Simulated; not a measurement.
## Single-point calculation, with input and output: BaTiO$_{3}$

- system: BaTiO$_{3}$ (Pm-3m, 5 atoms in the cell)
- method: DFT PBE, scalar-relativistic, plane waves, PAW, no spin polarisation

The structure derives from an entry of the Crystallography Open Database. Figures and captions count atoms from 1; the log counts them from 0 in places.

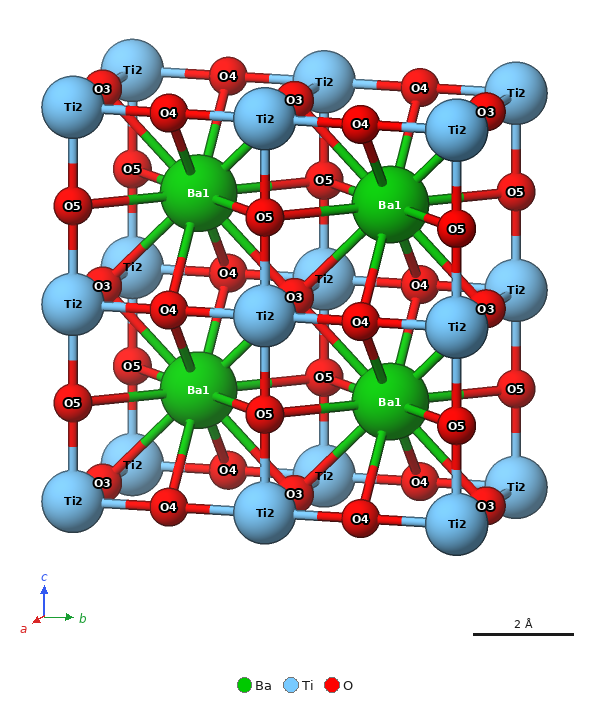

Fig. 1: The structure (ball-and-stick view of the cell of the calculation, repeated 1 × 2 × 2, seen slightly off an axis; atoms are numbered from 1 in the order of the input).

**Summary**

| quantity | value |
| --- | --- |
| outcome | converged |
| space group (tolerance 0.01 Å) | Pm-3m (221) |
| electrons treated | 40 |
| free energy | −10159.5657 eV |
| Fermi energy | 11.019 eV |
| gap on the k-point mesh | 1.78 eV |
| pressure | 0.00 GPa |
| largest force (length of the vector) | under 0.001 eV/Å |
| hardware | 2 threads of Intel Xeon @ 2.50GHz (Skylake/Cascade Lake), 189 GiB of memory available, shared host |
| wall time | 6.2 s (CPU time 8.4 s) |
| peak memory | 0.39 GiB |

**Input file**
```yaml
crystal:
  lattice:
    - [4.0192633565, 0.0, 0.0]
    - [0.0, 4.0192633565, 0.0]
    - [0.0, 0.0, 4.0192633565]
  atoms:
    - { symbol: Ba, position: [0.5, 0.5, 0.5] }
    - { symbol: Ti, position: [0.0, 0.0, 0.0] }
    - { symbol: O, position: [0.5, 0.0, 0.0] }
    - { symbol: O, position: [0.0, 0.5, 0.0] }
    - { symbol: O, position: [0.0, 0.0, 0.5] }
basis:
  ecutwfc: 420
  ecutrho_ratio: 4
kpoints:
  mp_grid: { grid: [6, 6, 6] }
hamiltonian:
  xc: pbe
scf:
  occupations: { method: gaussian, width: 0.05 }
output:
  forces: true
  stress: true
  eigenvalues: true
  eigenstates:
    kpoints:
      - [0.5, 0.5, 0.5]
      - [0.512793713, 0.5, 0.5]
      - [0.487206287, 0.5, 0.5]
      - [0.5, 0.512793713, 0.5]
      - [0.5, 0.487206287, 0.5]
      - [0.5, 0.5, 0.512793713]
      - [0.5, 0.5, 0.487206287]
      - [0.509046521, 0.509046521, 0.5]
      - [0.490953479, 0.490953479, 0.5]
      - [0.509046521, 0.5, 0.509046521]
      - [0.490953479, 0.5, 0.490953479]
      - [0.5, 0.509046521, 0.509046521]
      - [0.5, 0.490953479, 0.490953479]
      - [0.507386453, 0.507386453, 0.507386453]
      - [0.492613547, 0.492613547, 0.492613547]
      - [0.0, 0.0, 0.0]
      - [0.012793713, 0.0, 0.0]
      - [-0.012793713, 0.0, 0.0]
      - [0.0, 0.012793713, 0.0]
      - [0.0, -0.012793713, 0.0]
      - [0.0, 0.0, 0.012793713]
      - [0.0, 0.0, -0.012793713]
      - [0.009046521, 0.009046521, 0.0]
      - [-0.009046521, -0.009046521, 0.0]
      - [0.009046521, 0.0, 0.009046521]
      - [-0.009046521, 0.0, -0.009046521]
      - [0.0, 0.009046521, 0.009046521]
      - [0.0, -0.009046521, -0.009046521]
      - [0.007386453, 0.007386453, 0.007386453]
      - [-0.007386453, -0.007386453, -0.007386453]
    e_range: [-3.283228, 3.283228]
```

Run as:
```bash
dft run input.yaml --threads 2 --pin off --max-ram 5120MiB --backend cpu --events-out ev --progress --plain --runs-dir out
```

**The program's output**
```
Engine: dft, x86_64-unknown-linux-gnu
Pseudopotentials: kind: paw
Pseudopotential: Ba, paw, valence charge 10, recommended cutoff 420 eV (normal), Ba.paw
Pseudopotential: Ti, paw, valence charge 12, recommended cutoff 420 eV (normal), Ti.paw
Pseudopotential: O, paw, valence charge 6, recommended cutoff 420 eV (normal), O.paw
Functional definition: PBE
  parameter kappa = 0.804
  parameter beta = 0.06672455060314922
  exchange = pbe_x(kappa = kappa, mu = beta*pi^2/3)
  correlation = pbe_c(beta = beta)
Crystal: 5 atoms, lattice volume = 64.929 Å³
Basis set: ecut = 420 eV, 1309 PW (Γ), exchange–correlation on 54×54×54 points (8 copies of the dense FFT grid, shifted against one another)
Bands: 25, of which v1, the nominal top of the filled ones, is band 20 counted from 1 (19 counted from 0)
Symmetry: 48 space group operations
Space group: Pm-3m (ITA 221), of the structure as read, at distance tolerance 4.0e-5 Å
k-points: 20 of 216
Non-local potential: Ba, projectors of the file, l = 0: 3, l = 1: 2, l = 2: 2, l = 3: 2
Non-local potential: Ti, projectors of the file, l = 0: 3, l = 1: 2, l = 2: 3, l = 3: 1
Non-local potential: O, projectors of the file, l = 0: 2, l = 1: 2, l = 2: 1
PAW form: soft (Blöchl's): semilocal exchange-correlation on the pseudo side does not see the compensation charge
PAW one-centre angular grid: Ba, 194 points (default); XC on 64 Gauss nodes
PAW one-centre angular grid: Ti, 590 points (default); XC on 64 Gauss nodes
PAW one-centre angular grid: O, 110 points (default); XC on 64 Gauss nodes
Initial density: superposition of atomic densities (neutral atoms: chi_scale 0, normalization atom), corrected by the library's trained network
Initial wavefunctions: pseudopotential atomic-orbital guess
Functional: x = pbe(κ = 0.804, μ = 0.2195149727645171), c = pbe(β = 0.06672455060314922)
SCF iter   1: F=—  HF=-10159.564446 eV  |F-HF|=—  |Δ(HF+E_count)|=         —  Δρ=1.54e-3  dr2=8.07e-4  ethr=1.77e-3  ⟨swp⟩=6.2  Hψ=2478  notcnv=0
preconditioner: auto → Resta (q_TF=auto, 2.517 Å⁻¹)  ε∞=5.9  [insulator: Δε(μ)=1.770 eV  Ē_g=11.744 eV  σ=0.050 eV  W_gap=1.00  n_scr=18 (ndim 8)  ℏωp=26.1 eV  f_vac=0.000  D(μ)=0.00/eV (n_scr^D=0)  ε∞_Penn≈5.9]
SCF iter   2: F=—  HF=-10159.564730 eV  |F-HF|=—  |Δ(HF+E_count)|=   2.84e-4  Δρ=7.41e-4  dr2=1.93e-4  ethr=2.02e-6  ⟨swp⟩=2.0  Hψ=986  notcnv=0
SCF iter   3: F=—  HF=-10159.564867 eV  |F-HF|=—  |Δ(HF+E_count)|=   1.36e-4  Δρ=1.07e-4  dr2=1.27e-5  ethr=4.82e-7  ⟨swp⟩=2.8  Hψ=782  notcnv=0  defer=3
SCF iter   4: F=—  HF=-10159.565658 eV  |F-HF|=—  |Δ(HF+E_count)|=   7.91e-4  Δρ=4.22e-5  dr2=8.59e-7  ethr=3.17e-8  ⟨swp⟩=2.1  Hψ=842  notcnv=0  defer=3
iter 5 did not close the SCF: its close was put off for the readings that it lacked (scf_convergence_deferred on its scf_iter line)
SCF iter   5: F=-10159.565658 eV  HF=-10159.565658 eV  |F-HF|=2.00e-11  |Δ(HF+E_count)|=   9.60e-8  Δρ=9.28e-6  dr2=3.16e-8  ethr=2.15e-9  ⟨swp⟩=2.0  Hψ=793  notcnv=0  defer=3
SCF iter   6: F=-10159.565658 eV  HF=-10159.565658 eV  |F-HF|=1.31e-9  |Δ(HF+E_count)|=   1.08e-8  Δρ=2.37e-6  dr2=1.59e-9  ethr=7.91e-11  ⟨swp⟩=6.2  Hψ=2236  notcnv=0
SCF 1 converged in 6 iterations: F = -10159.565658 eV  dr2 = 1.59e-9
  greatest PAW one-centre occupation: 0.999 electrons in one spin orbital (limit 2), on the Ti atom at site 1 (counted from 0), in its partial waves of l = 0
```

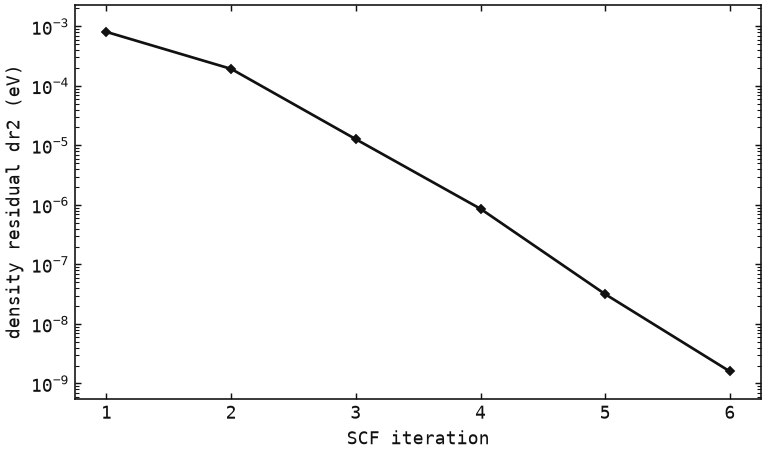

Fig. 2: Convergence of the self-consistent field: density residual dr2 against the SCF iteration. The residual falls at every step.

```
NSCF: frozen V_eff on 30 k-points
SCF converged after 6 iterations
Free energy (F): -10159.565658 eV
Harris-Foulkes:  -10159.565658 eV  (|F-HF|=1.31e-9)
Internal energy: -10159.565658 eV  (E = F + TS)
E sigma→0 (E₀):  -10159.565658 eV
Fermi energy:    11.019051 eV
--- Per-component energies (eV) ---
  E_band       = -147.429421
  E_kinetic    = 968.485847
  E_local      = -2108.767904  (includes V_loc(G=0)·N_el)
  E_nonlocal   = 203.310494
  E_hartree    = 821.859230
  E_xc         = -491.134072
  E_vxc        = -545.684187  (∫ρ·V_xc dr)
  E_paw        = -6744.220999  (= ΣΔE_a)
  E_vpaw       = -308.499865  (= ΣTr[D̂ρ^β])
  E_aug_tail   = 0.007357  (compensation charges beyond the density's cutoff)
  E_ewald      = -2809.105612
  E_smearing   = -0.000000  (= −TS)
  E_closure    = 0.000000  (closes the sum)
  Σ components = -10159.565658   (vs F -10159.565658, Δ=0.00e0)
--- Forces (eV/Å), atoms counted from 1 ---
  atom   1  Ba     0.00000000     0.00000000     0.00000000
  atom   2  Ti    -0.00000000    -0.00000000    -0.00000000
  atom   3  O      0.00000000    -0.00000000     0.00000000
  atom   4  O      0.00000000     0.00000000    -0.00000000
  atom   5  O      0.00000000     0.00000000    -0.00000000
  max |Σ_I F_I| component: 1.88e-29 eV/Å
--- Stress (GPa, compression-positive) ---
        0.000558       0.000000       0.000000
        0.000000       0.000558       0.000000
       -0.000000       0.000000       0.000558
  P = ⅓ Tr σ = 0.0006 GPa (0.006 kbar)
--- Band table (eV; the first three rows and the last of 20) ---
  k-point 0: bands = ["-46.4733", "-22.6866", "-22.6866", "-22.6866", "-14.5376", "-6.6870", "-6.0152", "-6.0152", "0.2727", "0.2727", "0.2727", "7.8600", "7.8600", "7.8600", "9.0385", "9.0385", "9.0385", "10.0087", "10.0087", "10.0087", "11.9107", "11.9107", "11.9107", "14.0095", "14.0095"]
  k-point 1: bands = ["-46.4731", "-22.6987", "-22.6861", "-22.6861", "-14.5097", "-6.7036", "-6.0074", "-5.9891", "0.3124", "0.3124", "0.3721", "7.4323", "7.7885", "7.7885", "8.7698", "8.7698", "8.8301", "9.3934", "9.8288", "9.8288", "11.9408", "12.4122", "12.4122", "14.0107", "14.6866"]
  k-point 2: bands = ["-46.4727", "-22.7228", "-22.6851", "-22.6851", "-14.4528", "-6.8163", "-5.9917", "-5.8388", "0.3949", "0.3949", "0.5673", "6.6020", "7.5707", "7.5707", "8.4334", "8.4334", "8.4665", "8.5648", "9.5655", "9.5655", "12.0026", "13.2273", "13.2273", "14.0129", "15.6239"]
  k-point 19: bands = ["-46.4710", "-22.7293", "-22.7293", "-22.7293", "-14.2867", "-5.7919", "-5.7919", "-5.7919", "-0.4172", "-0.4172", "-0.4172", "5.7103", "6.3651", "6.3651", "7.7849", "7.7849", "7.7849", "10.1274", "10.1274", "10.1274", "14.2574", "14.2574", "14.2574", "16.9077", "16.9077"]
```
